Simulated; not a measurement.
# Formation energy of S_F in YF₃

S on an F site (S_F) in YF₃ (Pnma), in a supercell of 64 atoms, by PBEsol. Formation energies are given with chemical potentials of the pure elements. For F that is the F-rich limit. Other conditions shift all charge states alike, by an amount that depends on the compounds of S too. Each straight piece belongs to one charge state, whose charge is the slope; dots mark the transition levels.

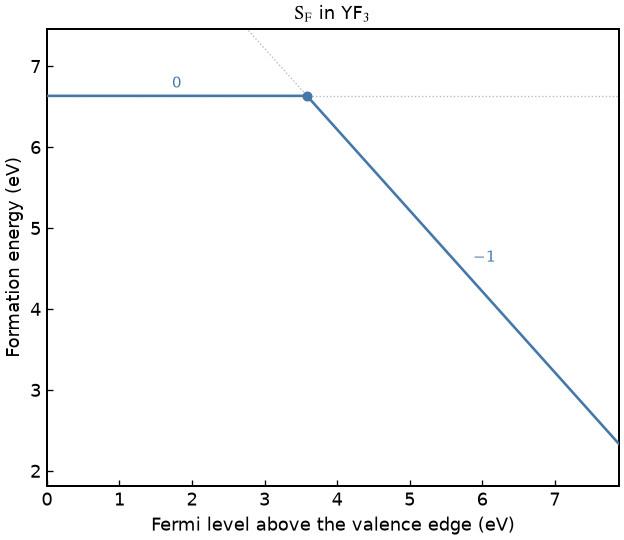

As the Fermi level rises through the gap, the lowest state goes 0 → −1. The transition level is ε(0/−1) = 3.58 eV, counted from the valence edge.

```
charge state  formation energy at the valence edge (eV)  at the conduction edge (eV)
           0                                       6.63                         6.63
          −1                                      10.22                         2.33
```

Charge states from 0 to −1 were run. The corrections for finite cell size reach 0.07 eV. The gap of 7.89 eV is that of PBEsol, which is as a rule too small; with a hybrid functional levels can move by an eV or more too. S is taken from the pure element. If one of its compounds is more stable under these conditions, the defect costs more, by the same amount in every charge state.

Values given without a source come from calculations.

Wall times in the study that this comes from, which may hold more runs than are used here, all on 4 threads of Arm Neoverse V2, shared host:

| run | level | formula | atoms | charge | k-mesh | cutoff | runs | wall time |
| --- | --- | --- | --- | --- | --- | --- | --- | --- |
| relaxation of atoms | PBEsol | Y16SF47 | 64 | -1 | 1×1×1 | 420 eV | 1 | 69 s |
| relaxation of atoms | PBEsol, spin-polarised | Y16SF47 | 64 | 0 | 1×1×1 | 420 eV | 1 | 2.1 min |
| relaxation of atoms | PBEsol | YF3 | 32 | 0 | 1×1×2 | 420 eV | 1 | 5.5 s |
| SCF and bands | PBEsol | YF3 | 16 | 0 | 5×4×6 | 420 eV | 2 | 43 to 47 s each |
| SCF, from a saved state | PBEsol | Y16SF47 | 64 | -1 | 2×2×2 | 420 eV | 1 | 57 s |
| SCF, from a saved state | PBEsol, spin-polarised | Y16SF47 | 64 | 0 | 2×2×2 | 420 eV | 1 | 3.5 min |
| SCF and fields at the nuclei, from a saved state | PBEsol, spin-polarised | Y16SF47 | 64 | 0 | 2×2×2 | 420 eV | 1 | 2.5 min |
| SCF | PBEsol | YF3 | 32 | 0 | 2×2×4 | 420 eV | 1 | 7.2 s |
| place-levels (post-processing) | PBEsol | Y16SF47 | 64 | 0 | – | – | 1 | 0.2 s |

Each time is that of one step. Some steps read the files of earlier runs, which need not all be listed here.
